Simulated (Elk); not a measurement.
## Electronic structure of magnetic CmSe2

Aim: the bands and densities of states of CmSe2 in the lowest state of several starts.

Program: Elk 11.2.3 (patched build). Level of theory: PBE with U = 5.50 eV, J = 0.50 eV on Cm f; all-electron APW+lo, Dirac cores, scalar-relativistic bands. Results are calculated unless marked as measured.

## (1) The starting structure

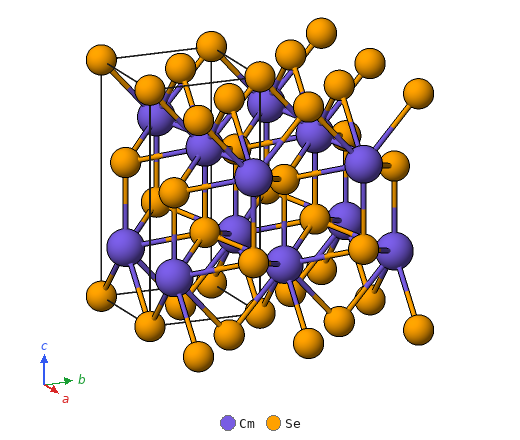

The starting structure, seen slightly off an axis (curium blue, selenium orange). 2×2×1 cells are drawn. Some periodic images of atoms are drawn too.

## (2) Ground-state run

Bands and densities of states are read from a converged potential, so the magnetic state comes first.

This is the lowest of the starts that converged (ferro ++).

Moments are seeded by fields in the spheres (the last three columns under atoms), set against the wanted direction and reduced each loop.

Contents of elk.in:

```
tasks
  0
  33
  73

xctype
  20

rgkmax
  7.0

nempty
  8

swidth
  0.001

reducebf
  0.7

epsengy
  1e-05

maxscl
  150

lmaxi
  3

spinpol
  .true.

sppath
  './'

avec
  7.74031820647 0.00000000000 0.00000000000
  0.00000000000 7.74031820647 0.00000000000
  0.00000000000 0.00000000000 15.81511793699

atoms
  2
  'Cm.in'
  2
  0.5000000000 0.0000000000 0.2700000000   0.000000 0.000000 -0.750000
  0.0000000000 0.5000000000 0.7300000000   0.000000 0.000000 -0.750000
  'Se.in'
  4
  0.0000000000 0.0000000000 0.0000000000   0.000000 0.000000 0.000000
  0.5000000000 0.5000000000 0.0000000000   0.000000 0.000000 0.000000
  0.5000000000 0.0000000000 0.6300000000   0.000000 0.000000 0.000000
  0.0000000000 0.5000000000 0.3700000000   0.000000 0.000000 0.000000

ngridk
  4 4 2

dft+u
  1 1
  1 3 0.202121 0.018375

plot3d
  0 0 0
  1 0 0
  0 1 0
  0 0 1
  21 21 42
```

Run with:

```sh
$ OMP_NUM_THREADS=4 elk
```

Numbers of over 12 decimals in the logs are rounded to 6 here.

Log:

```text
Warning(init1): few empty states an atom for a second variation :    8.000000000
 they are its basis, with spin, DFT+U, afieldc (12 by default), in Hartree-Fock and RDMFT; 30 and more for pressures
Warning(gndstate): forces or DFT+U at lmaxo under 8 : 6
  [figures from our tests cut]: type lmaxo 8 and lmaxapw 10

--- INFO.OUT ---
┌─────────────────────────┐
│ Elk code version 11.2.3 │
└─────────────────────────┘

All units are atomic (Hartree, Bohr, etc.)

┌─────────────────────────────────────────────────┐
│ Ground-state run starting from atomic densities │
└─────────────────────────────────────────────────┘

Lattice vectors :
   7.740318206       0.000000000       0.000000000
   0.000000000       7.740318206       0.000000000
   0.000000000       0.000000000       15.81511794

Species : 1 (Cm)
 parameters loaded from : Cm.in
 name : curium
 nuclear charge    :   -96.00000000
 electronic charge :    96.00000000
 atomic mass :    450253.4561
 muffin-tin radius :    3.000000000
 number of radial points in muffin-tin :   1593
 inner part over the whole radius :   0.9921970442E-02
 number on inner part of muffin-tin    :   1148
 approximate nuclear radius :   0.1109296213E-03
 number of mesh points to nuclear radius :    609
 atomic positions (lattice), magnetic fields (Cartesian) :
  1 :   0.25000000  0.25000000  0.27000000    0.00000000  0.00000000 -0.75000000
  2 :  -0.25000000 -0.25000000 -0.27000000    0.00000000  0.00000000 -0.75000000

Species : 2 (Se)
 parameters loaded from : Se.in
 name : selenium
 nuclear charge    :   -34.00000000
 electronic charge :    34.00000000
 atomic mass :    143935.2749
 muffin-tin radius :    2.400000000
 number of radial points in muffin-tin :    993
 inner part over the whole radius :   0.9976188588E-02
 number on inner part of muffin-tin    :    703
 approximate nuclear radius :   0.7785908700E-04
 number of mesh points to nuclear radius :    342
 atomic positions (lattice), magnetic fields (Cartesian) :
  1 :  -0.25000000  0.25000000  0.00000000    0.00000000  0.00000000  0.00000000
  2 :   0.25000000 -0.25000000  0.00000000    0.00000000  0.00000000  0.00000000
  3 :   0.25000000  0.25000000 -0.37000000    0.00000000  0.00000000  0.00000000
  4 :  -0.25000000 -0.25000000  0.37000000    0.00000000  0.00000000  0.00000000

Total number of atoms per unit cell :    6
Total muffin-tin volume :    457.8180142
 ratio of muffin-tin to unit cell volume :   0.4831731721

Spin treatment :
 spin-polarised
 global magnetic field (Cartesian) :    0.000000000       0.000000000       0.000000000
 collinear magnetisation in z-direction

Number of Bravais lattice symmetries :   16
Number of crystal symmetries         :   16
Crystal has inversion symmetry
Real symmetric eigensolver will be used

k-point grid :      4     4     2
k-point offset :    0.000000000       0.000000000       0.000000000
k-point set is reduced with full crystal symmetry group
Total number of k-points :       12

Muffin-tin radius times maximum |G+k| :    7.000000000
 using average radius
Maximum |G+k| for APW functions       :    2.692307692
Maximum (1/2)|G+k|²                   :    3.624260355
Maximum |G| for potential and density :    12.00000000
Constant for pseudocharge density :    9
 order of it for each species :   16  16
 order of it for pair densities of each species (exact exchange by exxq0 0: 16) :   13   8
Radial integration step length :    1

G-vector grid sizes :     30    30    63
Number of G-vectors :    27669

Maximum angular momentum used for
 APW functions            :    8
 outer part of muffin-tin :    6
 inner part of muffin-tin :    3

Number of empty states         :     48
Total number of valence states :    198
Total number of core states    :    228

Third-order local-orbitals added for an l without core states : T
Total number of local-orbitals :    134

Exchange-correlation functional :     20     0     0
 Perdew-Burke-Ernzerhof, Phys. Rev. Lett. 77, 3865 (1996)
 gradient requirement :    1
 generalised gradient approximation (GGA)

DFT+U calculation
 fully localised limit (FLL)
 see Phys. Rev. B 52, R5467 (1995)
 species : 1 (Cm), l = 3, U =   0.20212100, J =   0.01837500

Smearing type :    3
 Fermi-Dirac
Smearing width :   0.1000000000E-02
Effective electronic temperature (K) :    315.7750248

Mixing type :    3
 Broyden mixing, J. Phys. A: Math. Gen. 17, L317 (1984)

Kohn-Sham potential initialised from atomic data

┌──────────────────────────────┐
│ Self-consistent loop started │
└──────────────────────────────┘

┌─────────────────┐
│ Loop number : 1 │
└─────────────────┘

Energies :
 Fermi                       :     0.135799
 sum of occupied eigenvalues :     -45403.817336214
 electron kinetic            :      88943.531516664
 core electron kinetic       :      87724.055656559
 Coulomb                     :     -160009.42630434
 Coulomb potential           :     -132504.56952169
 nuclear-nuclear             :     -5459.6410716932
 electron-nuclear            :     -176692.41768904
 Hartree                     :      22142.632456393
 Madelung                    :     -93757.141543493
 xc potential                :     -1841.9255805502
 xc effective B-field        :    -0.969257
 external B-field            :      0.000000
 exchange                    :     -1371.2103327480
 correlation                 :     -18.865193398229
 DFT+U                       :      1.234883
 electron entropic           :    -0.93653213418561E-04
 total energy                :     -72454.735524944
 (external B-field energy excluded from total)

Density of states at Fermi energy :    29.93343668
 (states/Hartree/unit cell)

Estimated indirect band gap :   0.2830423650E-02
 from k-point 8 to k-point 1
Estimated direct band gap   :   0.8275839359E-02
 at k-point 1

Charges :
 core                        :    228.0000000
 valence                     :    100.0000000
 interstitial                :    9.730508938
 muffin-tins (core leakage)
  species : 1 (Cm)
   atom 1                    :    94.07928189     (  0.3685875677E-04)
   atom 2                    :    94.07928189     (  0.3685875677E-04)
  species : 2 (Se)
   atom 1                    :    32.35792516     (  0.5837850291E-04)
   atom 2                    :    32.35792516     (  0.5837850291E-04)
   atom 3                    :    32.69753849     (  0.5835004391E-04)
   atom 4                    :    32.69753849     (  0.5835004391E-04)
 total in muffin-tins        :    318.2694911
 total calculated charge     :    327.9989658
 total charge                :    328.0000000
 error                       :   0.1034216659E-02

Moments :
 interstitial                :   0.3472073434
 muffin-tins
  species : 1 (Cm)
   atom 1                    :    6.798656537
   atom 2                    :    6.798656537
  species : 2 (Se)
   atom 1                    :   0.1833842253E-01
   atom 2                    :   0.1833842253E-01
   atom 3                    :   0.4544306684E-02
   atom 4                    :   0.4544306684E-02
 total in muffin-tins        :    13.64307853
 total moment                :    13.99028588

[... earlier loops left out ...]

┌──────────────────┐
│ Loop number : 21 │
└──────────────────┘

Energies :
 Fermi                       :     0.276258
 sum of occupied eigenvalues :     -45363.403251462
 electron kinetic            :      88949.808525910
 core electron kinetic       :      87725.788969861
 Coulomb                     :     -160014.89944704
 Coulomb potential           :     -132495.77597700
 nuclear-nuclear             :     -5459.6410716932
 electron-nuclear            :     -176711.86155686
 Hartree                     :      22156.603181516
 Madelung                    :     -93767.011458538
 xc potential                :     -1816.4062605761
 xc effective B-field        :     -1.029513
 external B-field            :      0.000000
 exchange                    :     -1371.5061865136
 correlation                 :     -18.863797978269
 DFT+U                       :      1.258667
 electron entropic           :    -0.72908404300506E-04
 total energy                :     -72454.202311741
 (external B-field energy excluded from total)

Density of states at Fermi energy :    23.71537886
 (states/Hartree/unit cell)

Estimated indirect band gap :   0.1392966327E-01
 from k-point 8 to k-point 7
Estimated direct band gap   :   0.2760058325E-01
 at k-point 1

Charges :
 core                        :    228.0000000
 valence                     :    100.0000000
 interstitial                :    9.610006685
 muffin-tins (core leakage)
  species : 1 (Cm)
   atom 1                    :    94.14744894     (  0.3502655474E-04)
   atom 2                    :    94.14744894     (  0.3502655474E-04)
  species : 2 (Se)
   atom 1                    :    32.45987592     (  0.5792205573E-04)
   atom 2                    :    32.45987592     (  0.5792205573E-04)
   atom 3                    :    32.58767179     (  0.5864567341E-04)
   atom 4                    :    32.58767179     (  0.5864567341E-04)
 total in muffin-tins        :    318.3899933
 total calculated charge     :    327.9991209
 total charge                :    328.0000000
 error                       :   0.8791005721E-03

Moments :
 interstitial                :   0.2417173797
 muffin-tins
  species : 1 (Cm)
   atom 1                    :    6.992176823
   atom 2                    :    6.992176823
  species : 2 (Se)
   atom 1                    :  -0.4134593682E-01
   atom 2                    :  -0.4134593682E-01
   atom 3                    :  -0.7171235058E-01
   atom 4                    :  -0.7171235058E-01
 total in muffin-tins        :    13.75823707
 total moment                :    13.99995445

┌──────────────────────────────┐
│ Self-consistent loop stopped │
└──────────────────────────────┘

Warning : forces or DFT+U at lmaxo under 8 : 6

Wrote STATE.OUT
```

Run time: 4 min. Hardware: 4 threads of Arm Neoverse V1, shared host; peak memory 0.83 GiB; 15 min of CPU time.

Spin moment in the muffin-tin sphere by atom:

```
atom  spin moment in the muffin-tin sphere (μB)
 Cm1                                       6.99
 Cm2                                       6.99
 Se3                                      -0.04
 Se4                                      -0.04
 Se5                                      -0.07
 Se6                                      -0.07
```

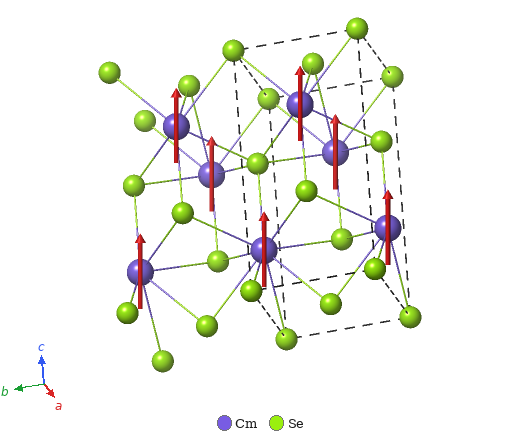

Spin moment in the muffin-tin sphere as arrows, the longest 6.99 μB. Up and down stand for the sign. Arrows give size and sign along the axis of quantisation, drawn up and down the page. 1×2×1 cells are drawn. Some periodic images of atoms are drawn too.

Numbers from this step:

* density of states at the Fermi level: 0.8715 states/eV/cell
* moment between the spheres: 0.2417 μB
* magnetization: 14.00 μB
* final state: ferromagnetic

## (3) Levels along a path and on the mesh

The potential is kept. Point names follow a standard table for this cell's lattice and can differ from other conventions. The density of states is interpolated from the levels on the mesh (so its value at the Fermi level can differ from the smeared one of the ground-state run), and the bands are solved anew along a path of special points.

Changes to elk.in since step 2:

```diff
@@ -1,5 +1,5 @@
 tasks
-  0
-  33
-  73
+  10
+  20
+  15
 
@@ -44,4 +44,4 @@
   2
-  0.5000000000 0.0000000000 0.2700000000   0.000000 0.000000 -0.750000
-  0.0000000000 0.5000000000 0.7300000000   0.000000 0.000000 -0.750000
+  0.5000000000 0.0000000000 0.2700000000   0.000000 0.000000 -0.000750
+  0.0000000000 0.5000000000 0.7300000000   0.000000 0.000000 -0.000750
   'Se.in'
@@ -60,7 +60,14 @@
 
-plot3d
-  0 0 0
-  1 0 0
-  0 1 0
-  0 0 1
-  21 21 42
+wplot
+  300 60 1
+  -0.35000 0.25000
+
+plot1d
+  7 84
+  0.00000000 0.00000000 0.00000000
+  0.00000000 0.50000000 0.00000000
+  0.50000000 0.50000000 0.00000000
+  0.00000000 0.00000000 0.00000000
+  0.00000000 0.00000000 0.50000000
+  0.00000000 0.50000000 0.50000000
+  0.50000000 0.50000000 0.50000000
```

Run with:

```sh
$ OMP_NUM_THREADS=4 elk
```

Log:

```text
┌─────────────────────────────────┐
│ Elk code version 11.2.3 started │
└─────────────────────────────────┘

Info(readinput): the functional depends on the density's gradient
 muffin-tin radial points multiplied by    2.00000
 (not where nrmtscf is given)

┌───────────────────┐
│ Current task : 10 │
└───────────────────┘

Info(findsymcrys): atomic basis shift (lattice) :
  0.7500000000      0.2500000000       0.000000000
See GEOMETRY.OUT for new atomic positions

Info(writedos):
 Total density of states written to TDOS.OUT

 Partial density of states written to PDOS_Sss_Aaaaa.OUT
 for all species and atoms

 Spin-quantisation axis :    0.000000000       0.000000000       1.000000000

 Eigenvalues of a random matrix symmetrised with the site
 symmetries in the Yₗₘ basis written to ELMIREP.OUT for all
 species and atoms. Degenerate eigenvalues correspond to
 irreducible representations of each site symmetry group

 Interstitial density of states written to IDOS.OUT

 Fermi energy is at zero in plots

 DOS units are states/Hartree/unit cell

┌───────────────────┐
│ Current task : 20 │
└───────────────────┘

Info(bandstr):
 Band structure plot written to BAND.OUT

 Fermi energy is at zero in plot

 Vertex location lines written to BANDLINES.OUT

┌───────────────────┐
│ Current task : 15 │
└───────────────────┘

Warning(init1): few empty states an atom for a second variation :    8.000000000
 they are its basis, with spin, DFT+U, afieldc (12 by default), in Hartree-Fock and RDMFT; 30 and more for pressures

Info(writelsj):
 muffin-tin L, S and J expectation values written to LSJ.OUT

┌──────────────────┐
│ Elk code stopped │
└──────────────────┘
```

The job ended after 61 s (4 threads; peak memory 1.1 GiB; 3.6 min of CPU time).

Electronic bands along the path, in eV, zero at the Fermi level; # counts the bands kept:

```
point  up #24  up #25  up #26  up #27  down #10  down #11  down #12  down #13
    Γ   -0.51   -0.11    0.90    0.90     -0.47      0.64      1.00      1.00
    X   -2.33   -1.75   -1.75    2.54     -2.31     -1.85     -1.85      2.58
    M   -1.77    2.33    2.33    3.26     -1.68      2.11      2.11      2.53
    Γ   -0.51   -0.11    0.90    0.90     -0.47      0.64      1.00      1.00
    Z   -0.68    0.35    1.03    1.03     -1.01      0.99      1.00      1.27
    R   -2.05   -0.88   -0.87    2.77     -2.15     -1.11     -1.11      2.58
    A   -1.82    2.25    2.26    2.33     -1.71      2.11      2.11      2.36
```

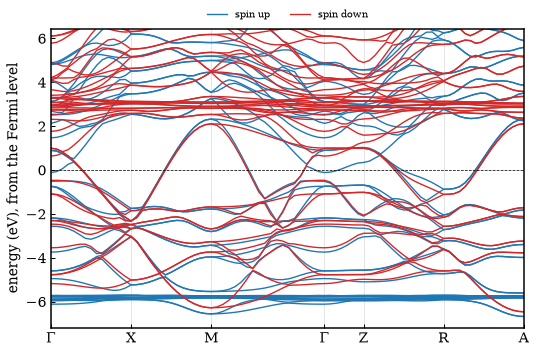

Electronic bands along the path; the two colours are the two spins.

The density of states has structure finer than the step of the table below, so its rows give means over 1 eV, whole bins alone (the curve runs from -9.52 to 6.75 eV). Peaks (eV: height): up -5.8: 59.1; down -1.8: 5.64, 2.8: 18.9, 3.1: 29.7, 3.8: 6.55; Cm1 f up -5.8: 28.7; Cm1 f down 3.1: 13.5; Se3 p up -5.2: 0.402, -4.4: 0.360, -3.4: 0.518, -1.8: 0.423.

Table of density of states by energy, zero at the Fermi level; means over each step; values in states/eV/cell:

```
energy (eV)      up    down  Cm1 f up  Cm1 f down  Se3 p up  Se3 p down
         -8       0       0         0           0         0           0
         -7  0.0172  3.0e-5   0.00216           0   0.00311      6.1e-6
         -6    14.0   0.473      6.48     0.00123     0.158       0.114
         -5    1.72    1.37     0.263     0.00390     0.213       0.264
         -4    2.24    1.87    0.0582     0.00736     0.253       0.252
         -3    2.56    2.63    0.0404      0.0166     0.295       0.317
         -2    2.89    3.20    0.0484      0.0423     0.206       0.231
         -1    1.17    1.10    0.0173      0.0254     0.135       0.131
          0   0.734   0.750   0.00718      0.0247     0.156       0.178
          1   0.702   0.601   0.00504      0.0314     0.179       0.169
          2    1.88    1.62    0.0105       0.394    0.0498      0.0231
          3    2.38    12.7   0.00938        5.47    0.0635      0.0604
          4    2.98    3.48    0.0134       0.564    0.0905      0.0319
          5    2.93    3.21    0.0168       0.167     0.107      0.0736
          6    1.71    2.88   0.00987      0.0698    0.0430      0.0744
```

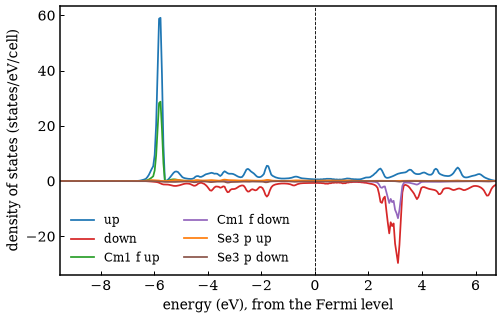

Density of states against energy. Down spins are drawn negative.

## (4) Outcome

```
state          : ferromagnetic
largest moment : 6.99 μB
```

In words: Right at the Fermi level (the table gives means over its steps) the density of states is 0.62 states/eV a cell for spin up and 0.68 for spin down. Within the window shown, the centres of the Cm1 f states of the two spins lie 8.6 eV apart, a rough measure of the splitting of the spins, to which the U adds. The state is the lowest of the starts that converged. These are Kohn–Sham levels without spin–orbit coupling. Open f shells have many stationary orbital fillings, so the state need not be the lowest, and spin-only moments miss the orbital part. Spin–orbit coupling, which these energies lack, is strong in these shells and can change the state in kind. With a GGA and lmaxo under 10 this build's totals carry angular errors that reach some ten meV an atom in oxides, so smaller differences are in doubt.

[Logs and program files are shortened in this print: banners, set-up blocks, solver, clock and traceback lines can be left out without a mark of their own.]

[Logs are printed without paths, hosts, clocks, repeated set-up lines and the standing remarks that a program may print on its own settings, such as how far it seeks lower states.]

[Hosts, paths, dates, database ids (printed as entryN), source tags and the programs' standing remarks are cut or masked in the printed files.]

[Where a cell is said to come from a database of computed structures, the database is the Materials Project.]
